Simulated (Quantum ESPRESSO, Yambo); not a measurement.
Related calculations, starting from BN (P6_3/mmc).

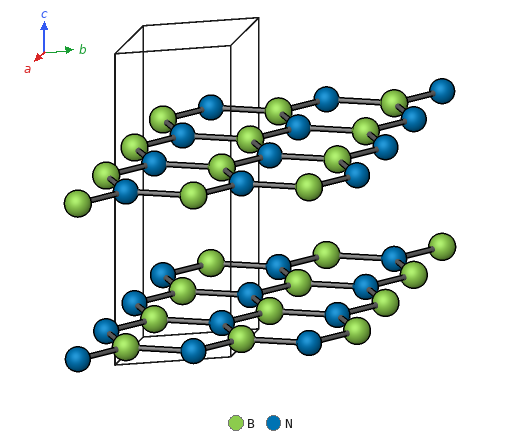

The structure (boron green, nitrogen blue). 4×3×1 cells are drawn.

The structure is hexagonal, space group P6_3/mmc (No. 194). The conventional cell has a = 2.504 Å, b = 2.504 Å, c = 6.661 Å, α = 90.00°, β = 90.00°, γ = 120.00°. Nearest to B lie 3 N at 1.45 Å. Nearest to N lie 3 B at 1.45 Å. Farther neighbours and most contacts between anions are not listed.

```cif
data_structure
_symmetry_space_group_name_H-M 'P 1'
_symmetry_Int_Tables_number 1
_cell_length_a 2.5040
_cell_length_b 2.5040
_cell_length_c 6.6612
_cell_angle_alpha 90.000
_cell_angle_beta 90.000
_cell_angle_gamma 120.000
_cell_volume 36.17
loop_
_atom_site_label
_atom_site_type_symbol
_atom_site_fract_x
_atom_site_fract_y
_atom_site_fract_z
_atom_site_occupancy
B1 B 0.33333 0.66667 0.25000 1
B2 B 0.66667 0.33333 0.75000 1
N3 N 0.33333 0.66667 0.75000 1
N4 N 0.66667 0.33333 0.25000 1
```

The cell and positions come from the Crystallography Open Database and are kept as given unless a step says otherwise.

G0W0 on PBE (6×6×2 mesh, Godby-Needs plasmon pole) with the bands raised and the other setting held. Program: Yambo 5.3.0.

```tsv
run	1000 / bands	G0W0 gap (eV)
434 bands, screening to 210.9 eV	2.304	5.779
206 bands, screening to 210.9 eV	4.854	5.737
115 bands, screening to 210.9 eV	8.696	5.674
61 bands, screening to 210.9 eV	16.39	5.592
32 bands, screening to 210.9 eV	31.25	5.584
```

**Question.** Fit the values against 1000 / bands by a straight line and predict the withheld run, 313 bands, screening to 210.9 eV (1000 / bands = 3.195). How good is the prediction?

Least squares: the means are x = 12.7 and y = 5.673 eV; Σ(x − x̄)(y − ȳ) = -3.556 and Σ(x − x̄)² = 543.4, so the slope is -0.006543.

G0W0: 5.756 −0.00654 x eV, with an r.m.s. residual of 0.036 eV. It predicts 5.736 eV; the run gave 5.767 eV, a miss of +0.031 eV, 16 % of the range of the series. The form holds roughly.

With all rows in place the slope between neighbours lies between -0.0179 and -0.0005327, so the series is no line and its intercept is not to be trusted; the two rows nearest to it give 5.812 eV.

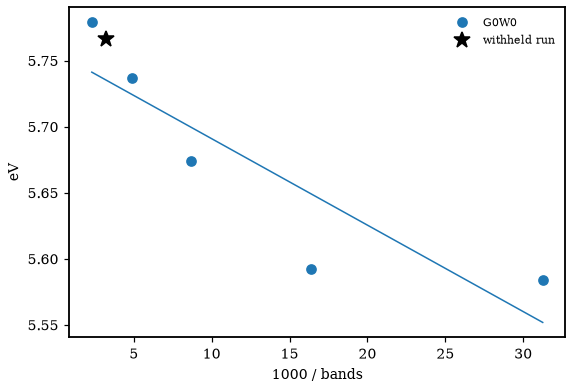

The fit and the withheld run.

Bands and cutoff are coupled, so one setting never gives the basis limit.

Limits: not at the basis limit; coarse k mesh.

Wall times in the study that this comes from, which may hold more runs than are used here (PBE, BN, 4 atoms, cutoff 72 Ry), all on 4 MPI ranks of Arm Neoverse V1, shared host:

| program | run | k-mesh | bands | wall time |
| --- | --- | --- | --- | --- |
| Quantum ESPRESSO's pw.x | SCF | 9×9×4 | – | 6.2 s |
| Quantum ESPRESSO's pw.x | states at fixed density | 6×6×2 | 434 | 88 s |

Each time is that of one step. Some steps read the files of earlier runs, which need not all be listed here.

[Paths, hosts, dates, memory and timing lines, banners, echoed tables and standing remarks are left out of the program output.]

[Logs are printed without paths, hosts, clocks, repeated set-up lines and the standing remarks that a program may print on its own settings, such as how far it seeks lower states.]

[Runs of the session that timed out or met a known fault of the program may be left out.]

[Hosts, paths, dates, database ids (printed as entryN), source tags and the programs' standing remarks are cut or masked in the printed files.]

[This study's Quantum ESPRESSO runs used version 7.5.]
